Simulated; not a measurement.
# CrRu₁₅P₃₂ (charge +1): geometry relaxation (part 1 of 3)

CrRu₁₅P₃₂ (defect cell, 48 atoms in the cell, total charge +1), computed with DFT PBE, scalar-relativistic, plane waves, PAW, spin-polarised.

The structure derives from a Materials Project entry. It belongs to a series of runs on one base structure; here: Cr on a Ru site (a), charge +1, atoms relaxed at the host's cell, started again with a moment of 3 μB.

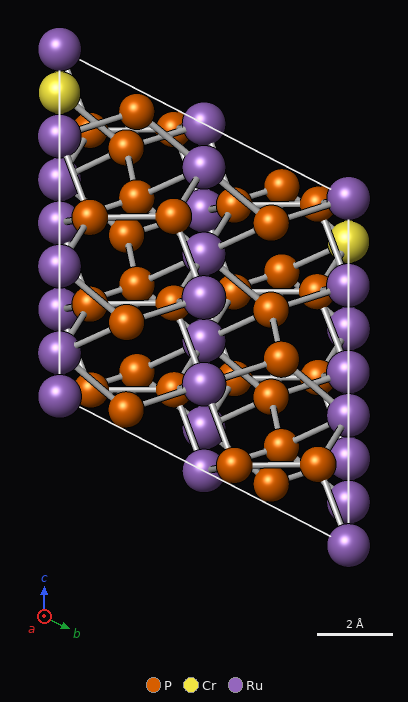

*The starting structure (ball-and-stick view of the cell of the calculation, along the a axis).*

## Input file
```yaml
crystal:
  lattice:
    - [-5.1409069581, 5.9217772342, 5.7992460901]
    - [-5.1409069581, -5.9217772342, -5.7992460901]
    - [5.1409069581, -5.9217772342, 5.7992460901]
  atoms:
    - { symbol: P, position: [0.456598116, 0.8913255141, 0.6847273981] }
    - { symbol: P, position: [0.7056979112, 0.8947342679, 0.9383519353] }
    - { symbol: P, position: [0.9558306602, 0.8946504988, 0.1888198386] }
    - { symbol: P, position: [0.2063823326, 0.8947342679, 0.4390363567] }
    - { symbol: P, position: [0.9563415937, 0.3949135461, 0.6885719524] }
    - { symbol: P, position: [0.2064149886, 0.3951874031, 0.938640066] }
    - { symbol: P, position: [0.456904683, 0.3965846184, 0.1896799354] }
    - { symbol: P, position: [0.7065473371, 0.3951874031, 0.4387724145] }
    - { symbol: P, position: [0.293401884, 0.1086744859, 0.0652726019] }
    - { symbol: P, position: [0.5436176674, 0.1052657321, 0.3109636433] }
    - { symbol: P, position: [0.7941693398, 0.1053495012, 0.5611801614] }
    - { symbol: P, position: [0.0443020888, 0.1052657321, 0.8116480647] }
    - { symbol: P, position: [0.7936584063, 0.6050864539, 0.0614280476] }
    - { symbol: P, position: [0.0434526629, 0.6048125969, 0.3112275855] }
    - { symbol: P, position: [0.293095317, 0.6034153816, 0.5603200646] }
    - { symbol: P, position: [0.5435850114, 0.6048125969, 0.811359934] }
    - { symbol: P, position: [0.4199802163, 0.2307296368, 0.8153288776] }
    - { symbol: P, position: [0.6654007592, 0.2307296368, 0.0607494205] }
    - { symbol: P, position: [0.9174812019, 0.232148554, 0.3128805889] }
    - { symbol: P, position: [0.1692679651, 0.232148554, 0.5646673521] }
    - { symbol: P, position: [0.9197320016, 0.7326416953, 0.8142645689] }
    - { symbol: P, position: [0.1683771264, 0.7326416953, 0.0629096937] }
    - { symbol: P, position: [0.4185717887, 0.7319505836, 0.3126354434] }
    - { symbol: P, position: [0.6693151402, 0.7319505836, 0.563378795] }
    - { symbol: P, position: [0.3300197837, 0.7692703632, 0.9346711224] }
    - { symbol: P, position: [0.5807320349, 0.767851446, 0.1853326479] }
    - { symbol: P, position: [0.8325187981, 0.767851446, 0.4371194111] }
    - { symbol: P, position: [0.0845992408, 0.7692703632, 0.6892505795] }
    - { symbol: P, position: [0.8302679984, 0.2673583047, 0.9357354311] }
    - { symbol: P, position: [0.0806848598, 0.2680494164, 0.186621205] }
    - { symbol: P, position: [0.3314282113, 0.2680494164, 0.4373645566] }
    - { symbol: P, position: [0.5816228736, 0.2673583047, 0.6870903063] }
    - { symbol: Cr, position: [0.375, 0.0, 0.875], spin: 3.0 }
    - { symbol: Ru, position: [0.6254201984, 0.0, 0.1254201984] }
    - { symbol: Ru, position: [0.875, 0.0, 0.375] }
    - { symbol: Ru, position: [0.1245798016, 0.0, 0.6245798016] }
    - { symbol: Ru, position: [0.875, 0.5, 0.875] }
    - { symbol: Ru, position: [0.1245953006, 0.5, 0.1245953006] }
    - { symbol: Ru, position: [0.375, 0.5, 0.375] }
    - { symbol: Ru, position: [0.6254046994, 0.5, 0.6254046994] }
    - { symbol: Ru, position: [0.7499806611, -0.0004683152, 0.7495063232] }
    - { symbol: Ru, position: [1.93389e-05, 0.0004683152, 0.0004936768] }
    - { symbol: Ru, position: [0.2499746385, 1.0004683152, 0.2504489763] }
    - { symbol: Ru, position: [0.5000253615, 0.9995316848, 0.4995510237] }
    - { symbol: Ru, position: [0.2500144273, 0.4998238112, 0.7496119226] }
    - { symbol: Ru, position: [0.4999855727, 0.5001761888, 0.0003880774] }
    - { symbol: Ru, position: [0.7497881115, 0.5001761888, 0.2501906162] }
    - { symbol: Ru, position: [0.0002118885, 0.4998238112, 0.4998093838] }
  host:
    lattice:
      - [5.1409069581, 0.0, 0.0]
      - [0.0, 5.9217772342, 0.0]
      - [0.0, 0.0, 2.8996230451]
    atoms:
      - { symbol: P, position: [0.3376626804, 0.8725577649, 0.5] }
      - { symbol: P, position: [0.6623373196, 0.1274422351, 0.5] }
      - { symbol: P, position: [0.1623373196, 0.3725577649, 0.0] }
      - { symbol: P, position: [0.8376626804, 0.6274422351, 0.0] }
      - { symbol: Ru, position: [0.5, 0.5, 0.5] }
      - { symbol: Ru, position: [0.0, 0.0, 0.0] }
total_charge: 1
basis:
  ecutwfc: 420
  xc_grid: 2
kpoints:
  mp_grid: { grid: [3, 3, 3], shift: [0.0, 0.0, 0.0] }
hamiltonian:
  xc: pbe
scf:
  occupations: { method: gaussian, width: 0.01 }
output:
  forces: true
  stress: false
  eigenvalues: true
  populations: true
  charged_corrections:
    defect_position: [0.375, 0.0, 0.875]
    epsilon: [[30.6999, 0.0, 0.0], [0.0, 29.9804, 0.0], [0.0, 0.0, 35.5391]]
  write_density: true
  write_potential: true
  elf: true
  volumetric_format: npy
magnetization:
  spin_polarized: true
relax:
  adjacent_minimum: "off"
  f_tol: 0.025
  max_steps: 45
```

Run on 4 threads of Intel Xeon (Granite Rapids), 192 GiB of memory available, shared host.

Launched with:
```bash
dft run input.yaml --threads 4 --pin off --max-ram 6144MiB --backend cpu --events-out ev --progress --plain --runs-dir out
```

## The program's output
```
Engine: dft, x86_64-unknown-linux-gnu
Pseudopotentials: kind: paw
Pseudopotential: P, paw, valence charge 5, recommended cutoff 420 eV (normal), P.paw
Pseudopotential: Cr, paw, valence charge 14, recommended cutoff 420 eV (normal), Cr.paw
Pseudopotential: Ru, paw, valence charge 16, recommended cutoff 420 eV (normal), Ru.paw
Functional definition: PBE
  parameter kappa = 0.804
  parameter beta = 0.06672455060314922
  exchange = pbe_x(kappa = kappa, mu = beta*pi^2/3)
  correlation = pbe_c(beta = beta)
Crystal: 48 atoms, lattice volume = 706.193 Å³
Basis set: ecut = 420 eV, 13821 PW (Γ), exchange–correlation on 144×144×144 points (8 copies of the dense FFT grid, shifted against one another)
Bands: 256, of which v1, the nominal top of the filled ones, is band 207 counted from 1 (206 counted from 0)
Symmetry: 4 space group operations
Space group: C2/m (ITA 12), of the structure as read, at distance tolerance 8.9e-5 Å
Magnetic group: BNS 12.58 (UNI 65), of the structure as read, at distance tolerance 8.9e-5 Å
k-points: 10 of 27
Non-local potential: P, projectors of the file, l = 0: 2, l = 1: 2, l = 2: 2
Non-local potential: Cr, projectors of the file, l = 0: 3, l = 1: 2, l = 2: 3, l = 3: 1
Non-local potential: Ru, projectors of the file, l = 0: 3, l = 1: 2, l = 2: 2, l = 3: 1
PAW form: soft (Blöchl's): semilocal exchange-correlation on the pseudo side does not see the compensation charge
PAW one-centre angular grid: P, 110 points (default); XC on 64 Gauss nodes
PAW one-centre angular grid: Cr, 590 points (default); XC on 64 Gauss nodes
PAW one-centre angular grid: Ru, 590 points (default); XC on 64 Gauss nodes
Initial density: superposition of atomic densities (chi_scale 0.1, normalization cell, long waves kept (reshape's long-wave potential 0.11 eV rms))
Starting moments: Σ|m| = 3 μB on 1 of 48 sites
Initial wavefunctions: pseudopotential atomic-orbital guess
Functional: x = pbe(κ = 0.804, μ = 0.2195149727645171), c = pbe(β = 0.06672455060314922)
SCF iter   1: F=—  HF=-115793.703192 eV  |F-HF|=—  |Δ(HF+E_count)|=         —  Δρ=4.64e-2 (↑4.53e-2 ↓4.64e-2)  dr2=7.12e1  dr2_m=1.84e-1  M=2.062 μB ∫|m|=3.043 μB  β_m=0.30  ethr=3.10e-3  ⟨swp⟩=6.0  Hψ=20425  notcnv=0  defer=449
Mixer restart at iter 1: flushing history
preconditioner: auto → Kerker (q_TF=auto, 2.495 Å⁻¹)  [metal: Δε(μ)=0.006 eV  Ē_g=7.677 eV  σ=0.010 eV  W_gap=0.30  n_scr=184 (ndim 8)  ℏωp=23.6 eV  f_vac=0.000  D(μ)=29.40/eV (n_scr^D=256)]
spin=Collinear: Kerker preconditioning applied to the charge; magnetization (m = ρ↑ − ρ↓) channel mixes plain (no charge-response kernel on spin).
SCF iter   2: F=—  HF=-115785.507000 eV  |F-HF|=—  |Δ(HF+E_count)|=    8.20e0  Δρ=2.57e-2 (↑2.52e-2 ↓2.57e-2)  dr2=1.65e1  dr2_m=1.43e-1  M=2.065 μB ∫|m|=2.974 μB  β_m=0.41  ethr=3.10e-3  ⟨swp⟩=2.2  Hψ=7825  notcnv=0  defer=867
SCF iter   3: F=—  HF=-115783.277061 eV  |F-HF|=—  |Δ(HF+E_count)|=    2.23e0  Δρ=1.29e-2 (↑1.26e-2 ↓1.29e-2)  dr2=5.07e0  dr2_m=5.89e-2  M=1.891 μB ∫|m|=2.893 μB  β_m=0.70  ethr=3.10e-3  ⟨swp⟩=2.0  Hψ=5291  notcnv=0  defer=866
SCF iter   4: F=—  HF=-115782.514875 eV  |F-HF|=—  |Δ(HF+E_count)|=   7.62e-1  Δρ=6.19e-3 (↑6.19e-3 ↓5.31e-3)  dr2=1.36e0  dr2_m=1.55e-2  M=1.965 μB ∫|m|=2.722 μB  β_m=0.57  ethr=1.23e-3  ⟨swp⟩=3.2  Hψ=7630  notcnv=0  defer=860
SCF iter   5: F=—  HF=-115782.431056 eV  |F-HF|=—  |Δ(HF+E_count)|=   8.38e-2  Δρ=2.23e-3 (↑2.23e-3 ↓1.59e-3)  dr2=9.53e-2  dr2_m=3.64e-3  M=1.846 μB ∫|m|=2.695 μB  β_m=0.79  ethr=3.28e-4  ⟨swp⟩=2.6  Hψ=8955  notcnv=0  defer=855
SCF iter   6: F=—  HF=-115782.465515 eV  |F-HF|=—  |Δ(HF+E_count)|=         —  Δρ=1.17e-3 (↑9.46e-4 ↓1.17e-3)  dr2=2.87e-2  dr2_m=4.66e-4  M=1.873 μB ∫|m|=2.597 μB  β_m=0.79  ethr=2.31e-5  ⟨swp⟩=3.1  Hψ=9363  notcnv=0  defer=857
Mixer restart at iter 6: flushing history
SCF iter   7: F=—  HF=-115782.467135 eV  |F-HF|=—  |Δ(HF+E_count)|=   1.62e-3  Δρ=1.43e-3 (↑1.43e-3 ↓7.06e-4)  dr2=4.20e-2  dr2_m=1.89e-3  M=1.862 μB ∫|m|=2.560 μB  β_m=0.62  ethr=6.94e-6  ⟨swp⟩=3.2  Hψ=9533  notcnv=0  defer=854
SCF iter   8: F=—  HF=-115782.462187 eV  |F-HF|=—  |Δ(HF+E_count)|=   4.95e-3  Δρ=3.04e-4 (↑2.44e-4 ↓3.04e-4)  dr2=1.85e-3  dr2_m=2.37e-4  M=1.874 μB ∫|m|=2.569 μB  β_m=0.81  ethr=6.94e-6  ⟨swp⟩=2.8  Hψ=9248  notcnv=0  defer=857
SCF iter   9: F=—  HF=-115782.462528 eV  |F-HF|=—  |Δ(HF+E_count)|=   3.41e-4  Δρ=2.31e-4 (↑2.31e-4 ↓1.80e-4)  dr2=2.33e-3  dr2_m=1.17e-5  M=1.871 μB ∫|m|=2.561 μB  β_m=0.81  ethr=4.49e-7  ⟨swp⟩=2.1  Hψ=9304  notcnv=0  defer=855
SCF iter  10: F=—  HF=-115782.462336 eV  |F-HF|=—  |Δ(HF+E_count)|=   1.92e-4  Δρ=4.69e-5 (↑4.69e-5 ↓4.59e-5)  dr2=2.41e-4  dr2_m=2.51e-7  M=1.875 μB ∫|m|=2.558 μB  β_m=0.90  ethr=4.49e-7  ⟨swp⟩=2.0  Hψ=8594  notcnv=0  defer=855
SCF iter  11: F=—  HF=-115782.462317 eV  |F-HF|=—  |Δ(HF+E_count)|=   1.85e-5  Δρ=5.01e-5 (↑4.98e-5 ↓5.01e-5)  dr2=1.10e-4  dr2_m=1.90e-7  M=1.877 μB ∫|m|=2.557 μB  β_m=0.84  ethr=5.83e-8  ⟨swp⟩=2.0  Hψ=6966  notcnv=0  defer=855
SCF iter  12: F=—  HF=-115782.462318 eV  |F-HF|=—  |Δ(HF+E_count)|=   9.42e-7  Δρ=3.43e-5 (↑3.43e-5 ↓3.16e-5)  dr2=5.15e-5  dr2_m=8.41e-8  M=1.874 μB ∫|m|=2.557 μB  β_m=0.78  ethr=2.67e-8  ⟨swp⟩=2.0  Hψ=9035  notcnv=0  defer=855
SCF iter  13: F=—  HF=-115782.462317 eV  |F-HF|=—  |Δ(HF+E_count)|=   1.48e-6  Δρ=7.67e-6 (↑5.97e-6 ↓7.67e-6)  dr2=2.66e-6  dr2_m=3.35e-8  M=1.875 μB ∫|m|=2.557 μB  β_m=0.82  ethr=1.25e-8  ⟨swp⟩=2.0  Hψ=8693  notcnv=0  defer=855
SCF iter  14: F=-115782.462303 eV  HF=-115782.462318 eV  |F-HF|=1.45e-5  |Δ(HF+E_count)|=   8.50e-7  Δρ=2.46e-5 (↑2.46e-5 ↓1.35e-5)  dr2=1.52e-5  dr2_m=2.31e-7  M=1.875 μB ∫|m|=2.557 μB  ethr=6.43e-10  ⟨swp⟩=16.2  Hψ=49738  notcnv=0
SCF 1 converged in 14 iterations: F = -115782.462303 eV  dr2 = 1.52e-5
  greatest PAW one-centre occupation: 1.000 electrons in one spin orbital (limit 2), on the Cr atom at site 32 (counted from 0), in its partial waves of l = 0
relax step   1: F+E_penalty+E_count = -115782.46230320 eV  Δ(F+E_penalty+E_count) = +0.000e0 eV  max|allowed force component| = 1.366e-2 eV/Å  Δτ_max = 0.0000 Å  (14 SCF iters, dr2 threshold 1.56e-5 eV, accepted)
Initial density: handed on by an earlier stage of this run
Starting moments: Σ|m| = 3 μB on 1 of 48 sites; this step starts from the density that it was given
Initial wavefunctions: those handed on with the density
iter 1 solved again at ethr=3.46e-10 eV; its pass at ethr=3.10e-3 eV (dr2=1.43e-6 eV) is discarded
SCF iter   1: F=—  HF=-115782.462316 eV  |F-HF|=—  |Δ(HF+E_count)|=         —  Δρ=8.29e-6 (↑8.29e-6 ↓5.30e-6)  dr2=1.43e-6  dr2_m=5.82e-8  M=1.875 μB ∫|m|=2.557 μB  β_m=0.65  ethr=3.46e-10  ⟨swp⟩=1.0  Hψ=14260  notcnv=0
preconditioner: auto → Kerker (q_TF=auto, 2.339 Å⁻¹)  [metal: Δε(μ)=0.008 eV  Ē_g=7.497 eV  σ=0.010 eV  W_gap=0.41  n_scr=158 (ndim 8)  ℏωp=23.6 eV  f_vac=0.000  D(μ)=13.31/eV (n_scr^D=70)]
spin=Collinear: Kerker preconditioning applied to the charge; magnetization (m = ρ↑ − ρ↓) channel mixes plain (no charge-response kernel on spin).
SCF iter   2: F=—  HF=-115782.462317 eV  |F-HF|=—  |Δ(HF+E_count)|=   2.67e-7  Δρ=4.37e-6 (↑4.37e-6 ↓4.28e-6)  dr2=1.06e-6  dr2_m=2.39e-9  M=1.875 μB ∫|m|=2.557 μB  β_m=0.38  ethr=3.46e-10  ⟨swp⟩=2.0  Hψ=8946  notcnv=0
SCF iter   3: F=—  HF=-115782.462316 eV  |F-HF|=—  |Δ(HF+E_count)|=   1.23e-7  Δρ=2.23e-6 (↑2.23e-6 ↓9.14e-7)  dr2=1.02e-7  dr2_m=5.89e-9  M=1.875 μB ∫|m|=2.557 μB  β_m=0.60  ethr=2.56e-10  ⟨swp⟩=2.0  Hψ=6026  notcnv=0
SCF iter   4: F=—  HF=-115782.462317 eV  |F-HF|=—  |Δ(HF+E_count)|=   1.29e-7  Δρ=1.28e-6 (↑1.28e-6 ↓8.38e-7)  dr2=1.10e-7  dr2_m=7.01e-10  M=1.875 μB ∫|m|=2.557 μB  β_m=0.67  ethr=2.48e-11  ⟨swp⟩=2.0  Hψ=9029  notcnv=0
SCF iter   5: F=—  HF=-115782.462317 eV  |F-HF|=—  |Δ(HF+E_count)|=   2.81e-8  Δρ=6.29e-7 (↑6.18e-7 ↓6.29e-7)  dr2=5.13e-8  dr2_m=1.40e-10  M=1.875 μB ∫|m|=2.557 μB  β_m=0.83  ethr=2.48e-11  ⟨swp⟩=2.0  Hψ=8942  notcnv=0
SCF iter   6: F=—  HF=-115782.462317 eV  |F-HF|=—  |Δ(HF+E_count)|=   1.54e-8  Δρ=1.50e-6 (↑1.50e-6 ↓9.52e-7)  dr2=5.41e-8  dr2_m=1.17e-9  M=1.875 μB ∫|m|=2.557 μB  β_m=0.60  ethr=1.24e-11  ⟨swp⟩=3.0  Hψ=9171  notcnv=0
SCF iter   7: F=—  HF=-115782.462317 eV  |F-HF|=—  |Δ(HF+E_count)|=  9.46e-10  Δρ=3.97e-7 (↑3.97e-7 ↓2.84e-7)  dr2=3.89e-9  dr2_m=3.18e-11  M=1.875 μB ∫|m|=2.557 μB  β_m=0.75  ethr=1.24e-11  ⟨swp⟩=2.0  Hψ=8939  notcnv=0
SCF iter   8: F=-115782.462317 eV  HF=-115782.462317 eV  |F-HF|=3.10e-8  |Δ(HF+E_count)|=   9.09e-9  Δρ=9.22e-7 (↑9.22e-7 ↓6.65e-7)  dr2=3.28e-8  dr2_m=1.32e-10  M=1.875 μB ∫|m|=2.557 μB  ethr=1.00e-12  ⟨swp⟩=7.2  Hψ=31179  notcnv=0
SCF 2 converged in 8 iterations: F = -115782.462317 eV  dr2 = 3.28e-8
relax step   2: F+E_penalty+E_count = -115782.46231659 eV  Δ(F+E_penalty+E_count) = -1.339e-5 eV  max|allowed force component| = 1.371e-2 eV/Å  Δτ_max = 0.0000 Å  (8 SCF iters, accepted)
```

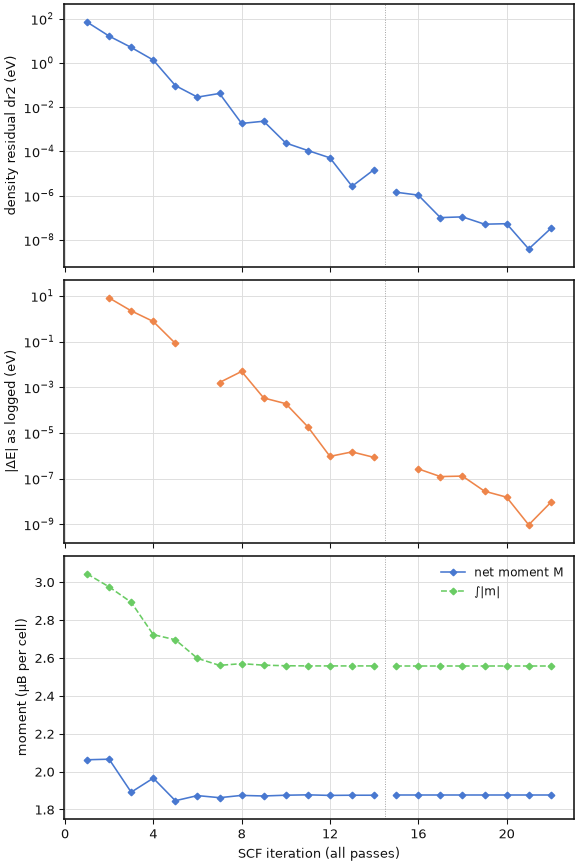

*Convergence of the self-consistent field: density residual dr2, size of the energy change and magnetic moment against the SCF iteration. The dotted lines part the SCF passes of the relaxation: geometry steps, rejected trials and re-solves on a re-selected basis.*

The passes take 14 and 8 iterations. The net moment goes from 2.1 to 1.9 μB per cell.

```
SCF converged after 8 iterations
Magnetization: 1.8754 μB (207.4377 up, 205.5623 down)
Absolute magnetization: 2.5619 μB (∫|ρ↑−ρ↓|, with the PAW one-centre terms)
Spin contamination: 0.2093 ħ² per cell (⟨S²⟩ above its minimum at these occupations)
Per-site moments (μB) at R_I (Å): [(-0.011747504455964777, 0.9221101923434066), (0.0027240911739117297, 0.9287213650218153), (0.0028162362586127685, 0.9275929707711195), (0.0027240911739118195, 0.928721365021815), (0.0011438004966792743, 0.9275929707711191), (3.2737409164156395e-5, 0.9287213650218146), (0.008642476461700493, 0.9221101923434061), (3.273740916413362e-5, 0.9287213650218145), (-0.011747504455964926, 0.9221101923434061), (0.0027240911739117206, 0.9287213650218145), (0.0028162362586127195, 0.9275929707711191), (0.0027240911739116317, 0.9287213650218146), (0.0011438004966792734, 0.9275929707711195), (3.273740916410769e-5, 0.928721365021815), (0.008642476461700565, 0.9221101923434066), (3.273740916412254e-5, 0.9287213650218153), (-0.02214918971449241, 0.9285391607984635), (-0.022149189714492697, 0.9285391607984641), (-0.0008997973821021439, 0.927204694132142), (-0.0008997973821021104, 0.9272046941321421), (0.00598073517276797, 0.9285391607984633), (0.005980735172768006, 0.9285391607984641), (-0.00037119321929543833, 0.9272046941321421), (-0.00037119321929542234, 0.9272046941321421), (-0.022149189714492534, 0.9285391607984641), (-0.0008997973821020471, 0.9272046941321421), (-0.0008997973821020427, 0.9272046941321421), (-0.02214918971449256, 0.9285391607984633), (0.0059807351727679745, 0.9285391607984641), (-0.00037119321929539344, 0.927204694132142), (-0.00037119321929541106, 0.9272046941321421), (0.0059807351727680005, 0.9285391607984635), (1.6680122768984131, 0.9722941896689596), (-0.005753249837066255, 0.9729328455077892), (0.002330699846628054, 0.9720378874383667), (-0.005753249837066254, 0.972932845507789), (-0.007850104580142658, 0.9739366899461751), (-0.00039482663538604004, 0.9735345145420917), (-0.011158969904078988, 0.9697294861249971), (-0.0003948266353859971, 0.9735345145420914), (0.003444509742724549, 0.9739428288842505), (0.0034445097427245027, 0.9739428288842499), (0.003444509742724776, 0.9739428288842497), (0.0034445097427247273, 0.9739428288842497), (-0.0036764240582590926, 0.9723028033974318), (-0.0036764240582588836, 0.9723028033974311), (-0.0036764240582590215, 0.972302803397432), (-0.0036764240582591173, 0.9723028033974318)]
Free energy (F): -115782.462317 eV
Harris-Foulkes:  -115782.462317 eV  (|F-HF|=3.10e-8)
Internal energy: -115782.461652 eV  (E = F + TS)
E sigma→0 (E₀):  -115782.461984 eV
Entropy (-TS):   -0.000665 eV (-0.014 meV/atom)
Fermi energy:    13.121561 eV
--- Per-component energies (eV) ---
  E_band       = -2160.081156
  E_kinetic    = 10343.872891
  E_local      = -33863.902379  (includes V_loc(G=0)·N_el)
  E_nonlocal   = 6277.709060
  E_hartree    = 12312.505729
  E_xc         = -4985.675337
  E_vxc        = -5740.734357  (∫ρ·V_xc dr)
  E_paw        = -71322.233836  (= ΣΔE_a)
  E_vpaw       = -3802.038023  (= ΣTr[D̂ρ^β])
  E_aug_tail   = -0.002242  (compensation charges beyond the density's cutoff)
  E_ewald      = -34544.735538
  E_smearing   = -0.000665  (= −TS)
  E_closure    = -0.000000  (closes the sum)
  E_deformation_potential = 20.433142  (in the stress; not in F)
  Σ components = -115782.462317   (vs F -115782.462317, Δ=0.00e0)
```

Cost: the PBE relaxation behind this (48 atoms in its input) took 2.8 min (wall time) on 4 threads of Intel Xeon 6975P-C (Granite Rapids). The machine was shared with other jobs. The program was a development build.
